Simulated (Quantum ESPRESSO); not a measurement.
**Single-point calculation of NdH2 (part 2 of 2)**

The same run, continued: NdH2 (3 atoms in the cell); Kohn-Sham DFT of a periodic cell, PBE, SSSP 1.3 efficiency PBE, spin-polarised (Quantum ESPRESSO 7.5); cutoff 816.34 eV, 4×4×4 k-mesh, fermi-dirac of 0.05 eV, collinear spins. The structure derives from an entry of the Crystallography Open Database. The settings are looser than a standard set-up, so the numbers are not reference values.

Geometry of the input (Å; fractional positions):
```
0.0000  2.7350  2.7350
2.7350  0.0000  2.7350
2.7350  2.7350  0.0000
Nd 0.0407  -0.0216  -0.0142
H  0.7672  0.7651  0.7500
H  0.2469  0.2643  0.2571
```

## Output, continued
```
   -27.2901  -8.9357  -8.5875  -8.4250   5.5352   6.4335   9.2326   9.4583
     9.5263   9.5540  10.3157  10.4074  10.6193  10.8164  12.5467  14.6719
    15.2209

          k = 0.5303 0.1768-0.5303 (  2166 PWs)   bands (ev):

   -27.2902  -8.9367  -8.5737  -8.4360   5.4797   6.4847   9.2277   9.4800
     9.5292   9.5461  10.3480  10.3732  10.6284  10.8135  12.5455  14.6291
    15.2079

          k =-0.5303 0.1768 0.5303 (  2166 PWs)   bands (ev):

   -27.2905  -8.9453  -8.5588  -8.4355   5.4486   6.4841   9.1891   9.4639
     9.5081   9.5953  10.3409  10.4274  10.5875  10.8128  12.5342  14.7601
    15.2052

          k = 0.5303-0.1768 0.5303 (  2166 PWs)   bands (ev):

   -27.2902  -8.9548  -8.5644  -8.4249   5.5116   6.4422   9.1793   9.4679
     9.4814   9.6136  10.3689  10.4253  10.5638  10.8177  12.5477  14.7520
    15.2155

          k = 0.5303 0.5303-0.1768 (  2166 PWs)   bands (ev):

   -27.2902  -8.9355  -8.5627  -8.4493   5.5501   6.4155   9.1992   9.4780
     9.5371   9.5452  10.3358  10.4121  10.5971  10.8105  12.5222  14.7570
    15.2229

          k =-0.5303 0.5303 0.1768 (  2166 PWs)   bands (ev):

   -27.2904  -8.9388  -8.5894  -8.4114   5.4371   6.4998   9.2102   9.4495
     9.5116   9.5873  10.3249  10.4365  10.5778  10.8276  12.5560  14.6922
    15.2099

          k = 0.5303-0.5303 0.1768 (  2166 PWs)   bands (ev):

   -27.2902  -8.9568  -8.5751  -8.4116   5.4448   6.5189   9.2184   9.4414
     9.4831   9.6080  10.3619  10.4498  10.5447  10.8337  12.5682  14.6104
    15.2076

          k =-0.5303-0.5303-0.1768 (  2166 PWs)   bands (ev):

   -27.2901  -8.9430  -8.5564  -8.4493   5.5508   6.4241   9.1982   9.4726
     9.5368   9.5499  10.3261  10.4351  10.5928  10.8086  12.5266  14.7332
    15.2169

          k = 0.0000 0.3536 0.3536 (  2151 PWs)   bands (ev):

   -27.3030  -8.8451  -8.5937  -8.3451   5.3478   6.2670   9.4590   9.5252
     9.5789   9.7426  10.3095  10.4151  10.7595  10.8354  12.3268  13.0989
    15.7135

          k =-0.3536 0.0000-0.3536 (  2151 PWs)   bands (ev):

   -27.3027  -8.8549  -8.5926  -8.3412   5.4153   6.2211   9.4460   9.5052
     9.6005   9.7403  10.3445  10.4052  10.7543  10.8509  12.3075  13.0706
    15.6418

          k = 0.3536 0.0000-0.3536 (  2151 PWs)   bands (ev):

   -27.3030  -8.8355  -8.5953  -8.3521   5.3514   6.2563   9.4658   9.5290
     9.5917   9.7309  10.3130  10.3869  10.7704  10.8462  12.3139  13.0431
    15.6961

          k = 0.3536 0.3536 0.0000 (  2151 PWs)   bands (ev):

   -27.3027  -8.8327  -8.5933  -8.3659   5.4335   6.2170   9.4938   9.5144
     9.5714   9.7707  10.2966  10.3604  10.8061  10.8339  12.2915  13.0369
    15.6855

          k =-0.3536 0.3536-0.0000 (  2151 PWs)   bands (ev):

   -27.3031  -8.8563  -8.5955  -8.3279   5.3355   6.2588   9.4303   9.5031
     9.6002   9.7383  10.3374  10.4397  10.7452  10.8381  12.3286  13.0746
    15.6512

          k = 0.0000-0.7071 0.0000 (  2200 PWs)   bands (ev):

   -27.2777  -9.0566  -8.5203  -8.5074   5.2638   7.1583   8.0737   9.4676
     9.4892   9.5463  10.3390  10.4018  10.6143  10.7915  15.1942  15.4232
    15.4528

          k = 0.0000 0.0000-0.7071 (  2200 PWs)   bands (ev):

   -27.2777  -9.0572  -8.5336  -8.4940   5.2640   7.1885   8.0467   9.4622
     9.4912   9.5457  10.3312  10.4363  10.5769  10.8040  15.1957  15.4312
    15.4447

          k = 0.3536-0.7071-0.0000 (  2180 PWs)   bands (ev):

   -27.2776  -8.8019  -8.7935  -8.5218   6.1922   6.2022   9.0241   9.3812
     9.4875   9.5120  10.3774  10.4408  10.5047  10.7911  12.3949  15.4445
    16.2164

          k = 0.7071 0.0000 0.3536 (  2180 PWs)   bands (ev):

   -27.2779  -8.8047  -8.7815  -8.5241   6.1529   6.1751   9.0350   9.3798
     9.4667   9.5390  10.3806  10.4362  10.5103  10.7911  12.3567  15.4210
    16.2816

 ------ SPIN DOWN ----------

          k = 0.0000 0.0000 0.0000 (  2109 PWs)   bands (ev):

   -25.8208  -7.0272  -6.9909  -6.9639   3.5251   7.9136  11.7873  11.8375
    11.8431  11.8482  11.8811  11.9102  12.8641  12.9011  12.9440  13.4242
    14.4756

          k = 0.1768 0.1768-0.1768 (  2160 PWs)   bands (ev):

   -25.7787  -7.4564  -7.0796  -7.0400   4.6060   6.9357  11.6987  11.8707
    11.8837  12.0863  12.1186  12.1604  12.8548  12.8802  12.9041  14.4601
    14.5270

          k =-0.3536-0.3536 0.3536 (  2138 PWs)   bands (ev):

   -25.7360  -7.8865  -7.1335  -7.0926   4.9272   7.4691  11.6694  11.9329
    11.9662  12.0524  12.0806  12.1651  12.5934  12.6419  12.8889  15.8228
    15.9740

          k = 0.3536 0.0000 0.0000 (  2181 PWs)   bands (ev):

   -25.7651  -7.4812  -7.1409  -7.1336   5.1632   6.3335  11.1157  11.9618
    11.9776  12.0436  12.3780  12.3866  12.6796  12.7399  13.6071  13.6282
    15.3006

          k =-0.1768-0.5303 0.5303 (  2166 PWs)   bands (ev):

   -25.7225  -7.7404  -7.3795  -7.1854   5.7298   6.7081  10.4182  12.0318
    12.0566  12.1004  12.1905  12.4291  12.5216  12.6302  13.7061  15.6637
    16.0906

          k = 0.0000-0.3536 0.3536 (  2151 PWs)   bands (ev):

   -25.7363  -7.6701  -7.3710  -7.0959   5.7265   6.4691  11.0386  11.9987
    12.0480  12.0782  12.1593  12.4042  12.5620  12.5931  13.5451  14.0930
    16.5584

          k =-0.7071 0.0000 0.0000 (  2200 PWs)   bands (ev):

   -25.7088  -7.8907  -7.2815  -7.2734   5.3787   7.3275   9.3219  12.0381
    12.0736  12.1210  12.3040  12.5332  12.5580  12.6274  16.1744  16.2215
    16.2343

          k =-0.7071 0.3536 0.0000 (  2180 PWs)   bands (ev):

   -25.7083  -7.6195  -7.5849  -7.2911   6.3918   6.4272  10.2309  11.9416
    12.0502  12.1081  12.1492  12.1938  12.5520  12.5902  13.8270  16.1988
    17.1536

          k =-0.1768-0.1768-0.1768 (  2160 PWs)   bands (ev):

   -25.7786  -7.4674  -7.0792  -7.0314   4.6239   6.9153  11.7035  11.8554
    11.8979  12.0593  12.1582  12.1688  12.8328  12.8860  12.9081  14.4688
    14.5194

          k =-0.1768 0.1768 0.1768 (  2160 PWs)   bands (ev):

   -25.7791  -7.4781  -7.0679  -7.0182   4.5321   7.0014  11.7114  11.8509
    11.8721  12.0918  12.1168  12.1951  12.7973  12.8717  12.9226  14.5018
    14.5457

          k = 0.1768-0.1768 0.1768 (  2160 PWs)   bands (ev):

   -25.7787  -7.5048  -7.0469  -7.0187   4.5817   6.9492  11.7500  11.8437
    11.8610  12.0691  12.1565  12.2075  12.7988  12.8260  12.9465  14.4990
    14.5292

          k = 0.3536 0.3536 0.3536 (  2138 PWs)   bands (ev):

   -25.7358  -7.8991  -7.1327  -7.0846   4.9467   7.4594  11.6727  11.9451
    11.9678  12.0541  12.0900  12.1640  12.5718  12.6299  12.9014  15.8487
    15.9726

          k = 0.3536-0.3536-0.3536 (  2138 PWs)   bands (ev):

   -25.7368  -7.8999  -7.1208  -7.0710   4.8185   7.5431  11.6920  11.9279
    11.9349  12.0411  12.1104  12.1737  12.5310  12.6181  12.9282  15.7658
    15.9661

          k =-0.3536 0.3536-0.3536 (  2138 PWs)   bands (ev):

   -25.7361  -7.9312  -7.0994  -7.0722   4.8784   7.5138  11.7247  11.9293
    11.9675  12.0663  12.0945  12.1451  12.5308  12.5574  12.9505  15.8556
    15.9609

          k = 0.0000 0.3536 0.0000 (  2181 PWs)   bands (ev):

   -25.7647  -7.4869  -7.1508  -7.1273   5.1852   6.3927  11.0999  11.9522
    11.9837  12.0580  12.3156  12.3833  12.6815  12.7344  13.5355  13.6183
    15.2943

          k = 0.0000 0.0000 0.3536 (  2181 PWs)   bands (ev):

   -25.7647  -7.4864  -7.1690  -7.1102   5.1852   6.3992  11.1008  11.9352
    12.0015  12.0406  12.3078  12.4167  12.6717  12.7307  13.5235  13.6233
    15.2910

          k = 0.1768 0.5303 0.5303 (  2166 PWs)   bands (ev):

   -25.7223  -7.7597  -7.3541  -7.1928   5.7007   6.7495  10.4346  12.0314
    12.0425  12.1057  12.2330  12.4418  12.4731  12.6226  13.7190  15.6071
    16.0839

          k = 0.1768-0.5303-0.5303 (  2166 PWs)   bands (ev):

   -25.7229  -7.7600  -7.3433  -7.1919   5.6737   6.7225  10.4058  12.0245
    12.0584  12.1310  12.2091  12.4288  12.5094  12.5898  13.7155  15.7743
    16.0782

          k =-0.1768 0.5303-0.5303 (  2166 PWs)   bands (ev):

   -25.7225  -7.7849  -7.3304  -7.1853   5.7050   6.7203  10.4130  12.0382
    12.0738  12.1002  12.2390  12.4451  12.4683  12.5690  13.7306  15.7343
    16.0802

          k =-0.5303-0.1768-0.5303 (  2166 PWs)   bands (ev):

   -25.7220  -7.7552  -7.3804  -7.1802   5.7873   6.7344  10.3847  12.0290
    12.0729  12.1212  12.1513  12.4290  12.5171  12.6176  13.7062  15.5890
    16.0998

          k = 0.5303 0.1768-0.5303 (  2166 PWs)   bands (ev):

   -25.7221  -7.7577  -7.3534  -7.2022   5.7269   6.7899  10.3998  12.0256
    12.0500  12.1128  12.1927  12.4160  12.5230  12.6181  13.7034  15.5529
    16.0808

          k =-0.5303 0.1768 0.5303 (  2166 PWs)   bands (ev):

   -25.7225  -7.7697  -7.3333  -7.2006   5.6966   6.7762  10.3842  12.0257
    12.0584  12.1144  12.2225  12.4422  12.4745  12.5892  13.6948  15.6864
    16.0956

          k = 0.5303-0.1768 0.5303 (  2166 PWs)   bands (ev):

   -25.7221  -7.7870  -7.3429  -7.1795   5.7626   6.7351  10.3815  12.0399
    12.0643  12.1044  12.2398  12.4242  12.4621  12.5776  13.7117  15.6766
    16.1094

          k = 0.5303 0.5303-0.1768 (  2166 PWs)   bands (ev):

   -25.7221  -7.7558  -7.3396  -7.2197   5.8034   6.7147  10.3751  12.0078
    12.0565  12.0950  12.2439  12.3894  12.5319  12.6057  13.6785  15.6796
    16.1013

          k =-0.5303 0.5303 0.1768 (  2166 PWs)   bands (ev):

   -25.7225  -7.7582  -7.3832  -7.1624   5.6869   6.7907  10.3881  12.0337
    12.0521  12.1064  12.2195  12.4393  12.4709  12.6125  13.7074  15.6065
    16.1017

          k = 0.5303-0.5303 0.1768 (  2166 PWs)   bands (ev):

   -25.7221  -7.7898  -7.3562  -7.1628   5.6915   6.8183  10.3995  12.0516
    12.0675  12.0896  12.2334  12.4263  12.4765  12.5737  13.7350  15.5351
    16.0877

          k =-0.5303-0.5303-0.1768 (  2166 PWs)   bands (ev):

   -25.7220  -7.7675  -7.3300  -7.2192   5.8019   6.7266  10.3789  12.0062
    12.0555  12.1138  12.2417  12.3933  12.5254  12.5885  13.6886  15.6623
    16.0944

          k = 0.0000 0.3536 0.3536 (  2151 PWs)   bands (ev):

   -25.7365  -7.6537  -7.3769  -7.1026   5.6924   6.4848  11.0259  11.9880
    12.0464  12.1041  12.1388  12.4134  12.5752  12.5979  13.5435  14.0847
    16.5829

          k =-0.3536 0.0000-0.3536 (  2151 PWs)   bands (ev):

   -25.7361  -7.6715  -7.3783  -7.0897   5.7725   6.4320  11.0409  11.9960
    12.0537  12.0768  12.1948  12.3969  12.5247  12.5868  13.5414  14.0729
    16.4984

          k = 0.3536 0.0000-0.3536 (  2151 PWs)   bands (ev):

   -25.7366  -7.6375  -7.3828  -7.1116   5.6978   6.4732  11.0179  11.9748
    12.0545  12.0976  12.1602  12.3882  12.5768  12.6215  13.5304  14.0387
    16.5638

          k = 0.3536 0.3536 0.0000 (  2151 PWs)   bands (ev):

   -25.7361  -7.6345  -7.3799  -7.1302   5.7953   6.4316  11.0398  11.9756
    12.0356  12.1060  12.1214  12.3974  12.5669  12.6570  13.5010  14.0277
    16.5483

          k =-0.3536 0.3536-0.0000 (  2151 PWs)   bands (ev):

   -25.7367  -7.6725  -7.3816  -7.0727   5.6794   6.4698  11.0204  11.9996
    12.0589  12.0966  12.2193  12.3936  12.4885  12.5868  13.5693  14.0739
    16.5187

          k = 0.0000-0.7071 0.0000 (  2200 PWs)   bands (ev):

   -25.7081  -7.9008  -7.2939  -7.2681   5.4525   7.4672   9.1729  12.0391
    12.0741  12.1230  12.2808  12.5331  12.5520  12.6272  16.1748  16.1961
    16.2455

          k = 0.0000 0.0000-0.7071 (  2200 PWs)   bands (ev):

   -25.7081  -7.9014  -7.3115  -7.2511   5.4546   7.4872   9.1562  12.0414
    12.0572  12.1114  12.3303  12.4943  12.5810  12.6112  16.1727  16.2016
    16.2367

          k = 0.3536-0.7071-0.0000 (  2180 PWs)   bands (ev):

   -25.7079  -7.6174  -7.6009  -7.2852   6.4359   6.4473  10.2128  11.9224
    12.0486  12.1092  12.1722  12.2235  12.5494  12.5692  13.8475  16.2245
    17.0647

          k = 0.7071 0.0000 0.3536 (  2180 PWs)   bands (ev):

   -25.7083  -7.6200  -7.5822  -7.2927   6.3953   6.4192  10.2308  11.9148
    12.0474  12.1395  12.1486  12.2028  12.5346  12.6006  13.8218  16.2042
    17.1222

     the Fermi energy is    10.0985 ev

!    total energy              =    -539.85763621 Ry
     estimated scf accuracy    <       0.00002650 Ry
     smearing contrib. (-TS)   =      -0.00104626 Ry
     internal energy E=F+TS    =    -539.85658995 Ry

     The total energy is F=E-TS. E is the sum of the following terms:
     one-electron contribution =     -27.59058143 Ry
     hartree contribution      =      25.52424840 Ry
     xc contribution           =     -15.69339914 Ry
     ewald contribution        =     -92.34136044 Ry
     one-center paw contrib.   =    -429.75549734 Ry

     total magnetization       =     3.89 Bohr mag/cell
     absolute magnetization    =     3.96 Bohr mag/cell

     convergence has been achieved in   9 iterations

     Forces acting on atoms (cartesian axes, Ry/au):

     atom    1 type  1   force =     0.02718424   -0.00533702    0.00229035
     atom    2 type  2   force =    -0.01248890   -0.00022439   -0.00334642
     atom    3 type  2   force =    -0.01469534    0.00556141    0.00105608

     Total force =     0.034466     Total SCF correction =     0.005432
     SCF correction compared to forces is large: reduce conv_thr to get better values

     Computing stress (Cartesian axis) and pressure

          total   stress  (Ry/bohr**3)                   (kbar)     P=       24.78
   0.00014958   0.00002422   0.00003568           22.00        3.56        5.25
   0.00002422   0.00017690  -0.00001573            3.56       26.02       -2.31
   0.00003568  -0.00001573   0.00017898            5.25       -2.31       26.33

=------------------------------------------------------------------------------=
   JOB DONE.
=------------------------------------------------------------------------------=
```

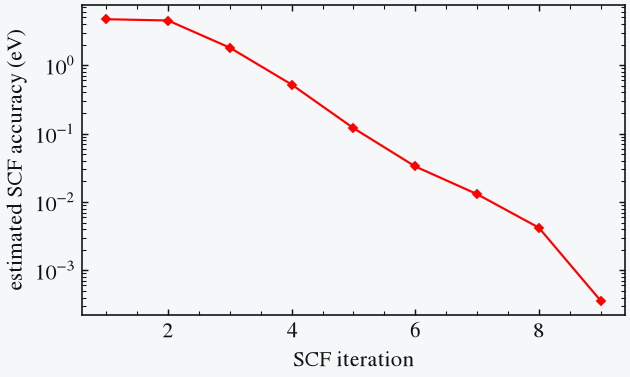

Convergence of the self-consistent field: estimated SCF accuracy against the iteration. The field takes 9 iterations in all.

## Key numbers

```tsv
quantity	value
outcome	converged
space group (tolerance 0.01 Å)	P1 (1)
electrons treated	16
free energy	−7345.1373 eV
Fermi energy	10.099 eV
gap on the k-point mesh	none (metallic)
net moment of the cell	3.89 μB
integrated absolute moment	3.96 μB
pressure	2.48 GPa
largest force (length of the vector)	0.715 eV/Å
hardware	1 thread of Arm Neoverse V1, 24 GiB of memory available, shared host
wall time	92 s
peak memory	0.54 GiB
```

## Remarks

The settings depart from the standard set-up of this series, which can bear on the numbers. Notes on the run: SCF correction compared to forces is large. Points of doubt noted for this run: coarse mesh.
